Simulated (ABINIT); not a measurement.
# AgBr (Fm-3m): bands and cutoff in G0W0 with ABINIT

What does each rung of G0W0 on AgBr (Fm-3m) cost, and what does it buy?

Method: LDA and many-body steps on it, plane waves, in ABINIT 10.8.3.

The database entry behind the starting cell differs from later determinations by our own check (about 0.6 % short of the room-temperature cell), so it need not match the best structure at ambient conditions.

## 1. Starting point

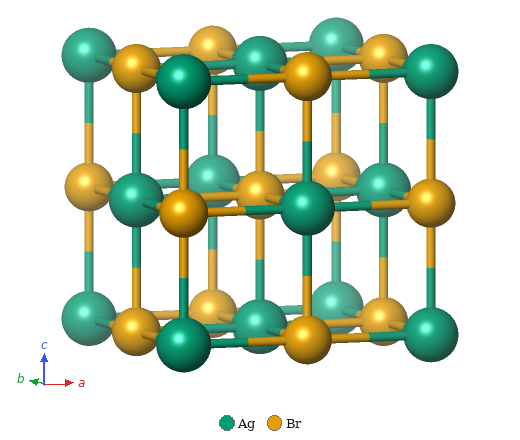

The cell as given, slightly off an axis (silver teal, bromine orange). This picture shows the conventional cell, with its axes. Some periodic images of atoms are drawn too.

The cell and positions come from the Crystallography Open Database and are kept as given unless a step says otherwise.

## 2. Empty states on the mesh, 4×4×4 mesh, 162 bands

This step: ABINIT 10.8.3; DFT, LDA, plane waves, norm-conserving pseudopotentials.

The sums over transitions need many empty states on a uniform mesh; this step solves for them.

The input, run.abi:

```
acell 3*1.0 Angstrom
rprim 
  -0.000000000000 2.870150000000 2.870150000000
  2.870150000000 0.000000000000 2.870150000000
  2.870150000000 2.870150000000 0.000000000000
ntypat 2
znucl 47 35
natom 2
typat 1 2
xred 
  0.000000000000 0.000000000000 0.000000000000
  0.500000000000 0.500000000000 0.500000000000
pp_dirpath "pseudos"
pseudos "Ag.upf, Br.upf"
ecut 39
ngkpt 4 4 4
nshiftk 1
shiftk 0 0 0
kptopt 1
chksymbreak 0
irdden 1
istwfk *1
nband 162
prtvol 0
optdriver 6
gwr_task "HDIAGO"
paral_kgb 0
occopt 1
indata_prefix "in"
outdata_prefix "out"
tmpdata_prefix "tmp"
```

Run with:

```console
> OMP_NUM_THREADS=1 mpirun -n 4 abinit run.abi > log
```

Output:

```text
.Version 10.8.3 of ABINIT. v10.8.2 released Aug 2026.

 Symmetries : space group Fm -3 m (#225); Bravais cF (face-center cubic)
[... echo of the input left out ...]
== DATASET  1 ==================================================================
-   mpi_nproc: 4, omp_nthreads: 1 (-1 if OMP is not activated)

--- !DatasetInfo
iteration_state: {dtset: 1, }
dimensions: {natom: 2, nkpt: 8, mband: 162, nsppol: 1, nspinor: 1, nspden: 1, mpw: 3727, }
cutoff_energies: {ecut:  39.0, pawecutdg:  -1.0, }
[...]
Indirect band gap semiconductor
 Fundamental gap:     0.374 (eV)
   VBM:     4.680 (eV) at k: [ 5.0000E-01,  0.0000E+00,  0.0000E+00]
   CBM:     5.054 (eV) at k: [ 0.0000E+00,  0.0000E+00,  0.0000E+00]
 Direct gap:         2.306 (eV) at k: [ 0.0000E+00,  0.0000E+00,  0.0000E+00]

== END DATASET(S) ==============================================================
================================================================================

 -outvars: echo values of variables after computation  --------
           etotal      0.0000000000E+00
            nband         162
             nkpt           8
          spgroup         225
 [... the other variables as echoed above ...]

 Calculation completed.
```

Wall time 78 s (4 MPI ranks of Intel Xeon Platinum 8488C (Sapphire Rapids), shared host); peak memory 3.2 GiB.

Numbers from this step:

- gap: 0.3744 eV
- k of the valence top: 0.5, 0, 0
- k of the conduction bottom: 0, 0, 0
- least direct gap: 2.306 eV
- k points computed: 8
- lowest point of the top converged band, above the valence top: 110.2391 eV

On this mesh the gap is 0.374 eV.

The density comes from a self-consistent run that is not shown.

## 3. Screening, 4×4×4 mesh, 30 bands, screening to 76.2 eV

The RPA dielectric matrix is built and inverted for each q.

This step: RPA screening on LDA, plane waves, norm-conserving pseudopotentials.

run.abi: that of step 2 with these lines changed.

```diff
@@ -20,10 +20,11 @@
 chksymbreak 0
-irdden 1
 istwfk *1
-nband 162
-prtvol 0
-optdriver 6
-gwr_task "HDIAGO"
-paral_kgb 0
 occopt 1
+irdwfk 1
+optdriver 3
+nband 30
+ecuteps 2.8
+inclvkb 2
+awtr 1
+symchi 1
 indata_prefix "in"
```

Output:

```text
.Version 10.8.3 of ABINIT. v10.8.2 released Aug 2026.

 Symmetries : space group Fm -3 m (#225); Bravais cF (face-center cubic)
[... echo of the input left out ...]
== DATASET  1 ==================================================================
-   mpi_nproc: 4, omp_nthreads: 1 (-1 if OMP is not activated)

--- !DatasetInfo
iteration_state: {dtset: 1, }
dimensions: {natom: 2, nkpt: 8, mband: 30, nsppol: 1, nspinor: 1, nspden: 1, mpw: 3727, }
cutoff_energies: {ecut:  39.0, pawecutdg:  -1.0, }
electrons: {nelect:   2.60000000E+01, charge:   0.00000000E+00, occopt:   1.00000000E+00, tsmear:   1.00000000E-02, }

 SCREENING: Calculation of the susceptibility and dielectric matrices

 Based on a program developped by R.W. Godby, V. Olevano, G. Onida, and L. Reining.
 Incorporated in ABINIT by V. Olevano, G.-M. Rignanese, and M. Torrent.
.Using double precision arithmetic ; gwpc =  8

[... cell and pseudopotentials left out ...]
--------------------------------------------------------------------------------

 ==== K-mesh for the wavefunctions ====
 Number of points in the irreducible wedge :     8
[... list of points left out ...]
 Together with 48 symmetry operations and time-reversal symmetry
 yields    64 points in the full Brillouin Zone.

 ==== Q-mesh for the screening function ====
 Number of points in the irreducible wedge :     8
[... list of points left out ...]
 Together with 48 symmetry operations and time-reversal symmetry
 yields    64 points in the full Brillouin Zone.

 setmesh: FFT mesh size selected  =    27x   27x   27
          total number of points  =        19683

 vcoul_init : cutoff-mode = AUXILIARY_FUNCTION
 q-points for optical limit:   1
     1)      0.000010    0.000020    0.000030

- screening: taking advantage of time-reversal symmetry
- Maximum band index for partially occupied states nbvw = 13
- Remaining bands to be divided among processors   nbcw = 17
- Number of bands treated by each node ~4

 Number of electrons calculated from density =   26.0000; Expected =   26.0000
 average of density, n =  0.081477
 r_s =    1.4310
 omega_plasma =   27.5342 [eV]

 calculating chi0 at frequencies [eV] :
  1    0.000000E+00    0.000000E+00
  2    0.000000E+00    2.753418E+01

--------------------------------------------------------------------------------
  q-point number  1        q = ( 0.000000, 0.000000, 0.000000) [r.l.u.]
--------------------------------------------------------------------------------
[... chi0 elements left out ...]
 For q-point:  0.000010 0.000020 0.000030
  dielectric constant =   7.6812
  dielectric constant without local fields =   8.1604

  Average fulfillment of the sum rule on Im[epsilon] for q-point    1 :     22.74  [%]
[... wings left out ...]
  q-point number  2        q = ( 0.250000, 0.000000, 0.000000) [r.l.u.]
--------------------------------------------------------------------------------
[... chi0 elements left out ...]
  Average fulfillment of the sum rule on Im[epsilon] for q-point    2 :     40.36  [%]

 [... 6 further q-points ...]
```

Wall time 10 s (4 MPI ranks); peak memory 0.56 GiB; 39 s of CPU time.

Numbers from this step:

```
ε∞ with local fields, on this mesh, along the program's q direction : 7.681
the same without local fields                                       : 8.160
plasma frequency                                                    : 27.53 eV
plane waves in the screening matrix                                 : 65
```

Local fields lower ε∞ by 6 %. On a Γ-centred mesh this coarse the value itself is usually too large, while a short band sum pulls it down.

## 4. 30 bands, 76.2 eV

The self-energy is evaluated for the states that the input lists, and the levels follow from it, in one-shot runs by the linearised quasiparticle equation.

This step: G0W0 on LDA, plane waves, norm-conserving pseudopotentials.

run.abi: that of step 3 with these lines changed.

```diff
@@ -23,8 +23,17 @@
 irdwfk 1
-optdriver 3
+optdriver 4
 nband 30
+gwcalctyp 0
+ecutsigx 39
+symsigma 1
+nkptgw 2
+kptgw 
+  0.5000000000 0.0000000000 0.0000000000
+  0.0000000000 0.0000000000 0.0000000000
+bdgw 
+  12 15
+  11 17
 ecuteps 2.8
-inclvkb 2
-awtr 1
-symchi 1
+irdscr 1
+ppmodel 1
 indata_prefix "in"
```

Output:

```text
.Version 10.8.3 of ABINIT. v10.8.2 released Aug 2026.

 Symmetries : space group Fm -3 m (#225); Bravais cF (face-center cubic)
[... echo of the input left out ...]
== DATASET  1 ==================================================================
-   mpi_nproc: 4, omp_nthreads: 1 (-1 if OMP is not activated)

--- !DatasetInfo
iteration_state: {dtset: 1, }
dimensions: {natom: 2, nkpt: 8, mband: 30, nsppol: 1, nspinor: 1, nspden: 1, mpw: 3727, }
cutoff_energies: {ecut:  39.0, pawecutdg:  -1.0, }
electrons: {nelect:   2.60000000E+01, charge:   0.00000000E+00, occopt:   1.00000000E+00, tsmear:   1.00000000E-02, }

 SIGMA: Calculation of the GW corrections

 Based on a program developped by R.W. Godby, V. Olevano, G. Onida, and L. Reining.
 Incorporated in ABINIT by V. Olevano, G.-M. Rignanese, and M. Torrent.
.Using double precision arithmetic ; gwpc =  8

[... cell and pseudopotentials left out ...]
--------------------------------------------------------------------------------

 ==== K-mesh for the wavefunctions ====
 Number of points in the irreducible wedge :     8
[... list of points left out ...]
 Together with 48 symmetry operations and time-reversal symmetry
 yields    64 points in the full Brillouin Zone.

 ==== Q-mesh for screening function ====
 Number of points in the irreducible wedge :     8
[... list of points left out ...]
 Together with 48 symmetry operations and time-reversal symmetry
 yields    64 points in the full Brillouin Zone.

 vcoul_init : cutoff-mode = AUXILIARY_FUNCTION
 q-points for optical limit:   1
     1)      0.000010    0.000020    0.000030
 setmesh: FFT mesh size selected  =    45x   45x   45
          total number of points  =        91125

 Number of electrons calculated from density =   26.0000; Expected =   26.0000
 average of density, n =  0.081477
 r_s =    1.4310
 omega_plasma =   27.5342 [eV]

 === KS Band Gaps ===
  >>>> For spin  1
   Minimum direct gap =   2.3059 [eV], located at k-point      :   0.0000  0.0000  0.0000
   Fundamental gap    =   0.3744 [eV], Top of valence bands at :   0.5000  0.0000  0.0000
                                       Bottom of conduction at :   0.0000  0.0000  0.0000
 SIGMA fundamental parameters:
 PLASMON POLE MODEL  1
 number of plane-waves for SigmaX                 3719
 number of plane-waves for SigmaC and W             65
 number of plane-waves for wavefunctions          3719
 number of bands                                    30
 number of independent spin polarizations            1
 number of spinorial components                      1
 number of k-points in IBZ                           8
 number of q-points in IBZ                           8
 number of symmetry operations                      48
 number of k-points in BZ                           64
 number of q-points in BZ                           64
 number of frequencies for dSigma/dE                 9
 frequency step for dSigma/dE [eV]                0.25
 number of omega for Sigma on real axis              0
 max omega for Sigma on real axis  [eV]           0.00
 zcut for avoiding poles [eV]                     0.10

 EPSILON^-1 parameters (SCR file):
 dimension of the eps^-1 matrix on file             65
 dimension of the eps^-1 matrix used                65
 number of plane-waves for wavefunctions          3719
 number of bands                                    30
 number of q-points in IBZ                           8
 number of frequencies                               2
 number of real frequencies                          1
 number of imag frequencies                          1

 matrix elements of self-energy operator (all in [eV])

 Perturbative Calculation

--- !SelfEnergy_ee
iteration_state: {dtset: 1, }
kpoint     : [   0.500,    0.000,    0.000, ]
spin       : 1
KS_gap     :    3.498
QP_gap     :    4.758
Delta_QP_KS:    1.260
data: !SigmaeeData |
     Band     E0 <VxcDFT>   SigX SigC(E0)      Z dSigC/dE  Sig(E)    E-E0       E
       12   4.680 -19.533 -23.873   4.033   0.790  -0.265 -19.775  -0.242   4.437
       13   4.680 -19.533 -23.873   4.033   0.790  -0.265 -19.775  -0.242   4.437
       14   8.177  -9.321  -4.844  -3.249   0.830  -0.205  -8.303   1.018   9.195
       15  11.049 -13.643  -7.409  -3.842   0.797  -0.255 -11.737   1.906  12.955

--- !SelfEnergy_ee
iteration_state: {dtset: 1, }
kpoint     : [   0.000,    0.000,    0.000, ]
spin       : 1
KS_gap     :    2.306
QP_gap     :    3.699
Delta_QP_KS:    1.393
data: !SigmaeeData |
     Band     E0 <VxcDFT>   SigX SigC(E0)      Z dSigC/dE  Sig(E)    E-E0       E
       11   2.748 -13.138 -16.629   3.291   0.785  -0.274 -13.296  -0.158   2.590
       12   2.748 -13.138 -16.629   3.291   0.785  -0.274 -13.296  -0.158   2.590
       13   2.748 -13.138 -16.629   3.291   0.785  -0.274 -13.296  -0.158   2.590
       14   5.054 -11.110  -6.661  -2.949   0.823  -0.215  -9.875   1.235   6.289
       15  14.535 -11.722  -6.604  -3.562   0.812  -0.231 -10.458   1.264  15.799
       16  14.535 -11.722  -6.604  -3.562   0.812  -0.231 -10.458   1.264  15.799
       17  14.535 -11.722  -6.604  -3.562   0.812  -0.231 -10.458   1.264  15.799

== END DATASET(S) ==============================================================
================================================================================

 -outvars: echo values of variables after computation  --------
           etotal      0.0000000000E+00
            nband          30
             nkpt           8
          spgroup         225
 [... the other variables as echoed above ...]

 Calculation completed.
```

The job ended after 5.1 s (4 MPI ranks; peak memory 0.55 GiB).

This step gave:

```
G0W0 gap on the points computed              : 1.852 eV
starting gap on the mesh                     : 0.3744 eV
k of the valence top                         : 0.5, 0, 0
k of the conduction bottom                   : 0, 0, 0
Z at the valence top                         : 0.79
Z at the conduction bottom                   : 0.823
least direct G0W0 gap on the computed points : 3.699 eV
```

The gap on the mesh goes from 0.37 eV to 1.85 eV, a correction of +1.48 eV.

## 5. Screening, 4×4×4 mesh, 70 bands, screening to 141.5 eV

This step: RPA screening on LDA, plane waves, norm-conserving pseudopotentials.

run.abi: that of step 4 with these lines changed.

```diff
@@ -23,17 +23,8 @@
 irdwfk 1
-optdriver 4
-nband 30
-gwcalctyp 0
-ecutsigx 39
-symsigma 1
-nkptgw 2
-kptgw 
-  0.5000000000 0.0000000000 0.0000000000
-  0.0000000000 0.0000000000 0.0000000000
-bdgw 
-  12 15
-  11 17
-ecuteps 2.8
-irdscr 1
-ppmodel 1
+optdriver 3
+nband 70
+ecuteps 5.2
+inclvkb 2
+awtr 1
+symchi 1
 indata_prefix "in"
```

Output:

```text
.Version 10.8.3 of ABINIT. v10.8.2 released Aug 2026.

 Symmetries : space group Fm -3 m (#225); Bravais cF (face-center cubic)
[... echo of the input left out ...]
== DATASET  1 ==================================================================
-   mpi_nproc: 4, omp_nthreads: 1 (-1 if OMP is not activated)

--- !DatasetInfo
iteration_state: {dtset: 1, }
dimensions: {natom: 2, nkpt: 8, mband: 70, nsppol: 1, nspinor: 1, nspden: 1, mpw: 3727, }
cutoff_energies: {ecut:  39.0, pawecutdg:  -1.0, }
electrons: {nelect:   2.60000000E+01, charge:   0.00000000E+00, occopt:   1.00000000E+00, tsmear:   1.00000000E-02, }

 SCREENING: Calculation of the susceptibility and dielectric matrices

 Based on a program developped by R.W. Godby, V. Olevano, G. Onida, and L. Reining.
 Incorporated in ABINIT by V. Olevano, G.-M. Rignanese, and M. Torrent.
.Using double precision arithmetic ; gwpc =  8

[... cell and pseudopotentials left out ...]
--------------------------------------------------------------------------------

 ==== K-mesh for the wavefunctions ====
 Number of points in the irreducible wedge :     8
[... list of points left out ...]
 Together with 48 symmetry operations and time-reversal symmetry
 yields    64 points in the full Brillouin Zone.

 ==== Q-mesh for the screening function ====
 Number of points in the irreducible wedge :     8
[... list of points left out ...]
 Together with 48 symmetry operations and time-reversal symmetry
 yields    64 points in the full Brillouin Zone.

 setmesh: FFT mesh size selected  =    30x   30x   30
          total number of points  =        27000

 vcoul_init : cutoff-mode = AUXILIARY_FUNCTION
 q-points for optical limit:   1
     1)      0.000010    0.000020    0.000030

- screening: taking advantage of time-reversal symmetry
- Maximum band index for partially occupied states nbvw = 13
- Remaining bands to be divided among processors   nbcw = 57
- Number of bands treated by each node ~14

 Number of electrons calculated from density =   26.0000; Expected =   26.0000
 average of density, n =  0.081477
 r_s =    1.4310
 omega_plasma =   27.5342 [eV]

 calculating chi0 at frequencies [eV] :
  1    0.000000E+00    0.000000E+00
  2    0.000000E+00    2.753418E+01

--------------------------------------------------------------------------------
  q-point number  1        q = ( 0.000000, 0.000000, 0.000000) [r.l.u.]
--------------------------------------------------------------------------------
[... chi0 elements left out ...]
 For q-point:  0.000010 0.000020 0.000030
  dielectric constant =   7.7498
  dielectric constant without local fields =   8.2988

  Average fulfillment of the sum rule on Im[epsilon] for q-point    1 :     53.60  [%]
[... wings left out ...]
  q-point number  2        q = ( 0.250000, 0.000000, 0.000000) [r.l.u.]
--------------------------------------------------------------------------------
[... chi0 elements left out ...]
  Average fulfillment of the sum rule on Im[epsilon] for q-point    2 :     69.53  [%]

 [... 6 further q-points ...]
```

Run time: 29 s. Hardware: 4 MPI ranks; peak memory 0.8 GiB.

Numbers from this step:

```yaml
eps_infinity_with_local_fields_on_this_mesh_along_the_program_s_q_direction: 7.750
the_same_without_local_fields: 8.299
plasma_frequency: 27.53 eV
plane_waves_in_the_screening_matrix: 169
```

[end of part 1 of 2]

[Paths, hosts, dates, memory and timing lines, banners, echoed tables and standing remarks are left out of the program output.]

[Logs are printed without paths, hosts, clocks, repeated set-up lines and the standing remarks that a program may print on its own settings, such as how far it seeks lower states.]

[Runs of the session that timed out or met a known fault of the program may be left out.]

[Hosts, paths, dates, database ids (printed as entryN), source tags and the programs' standing remarks are cut or masked in the printed files.]

[G0W0 gaps are taken among the corrected bands and points alone; a level outside them can change the order at an edge.]

[Where the unnamed code stands beside ABINIT at settings called matched, ABINIT's density can come from a denser mesh and the files from another edition; pairs whose starting gaps differed by over 0.03 eV were left out, so agreement reads better than it is.]
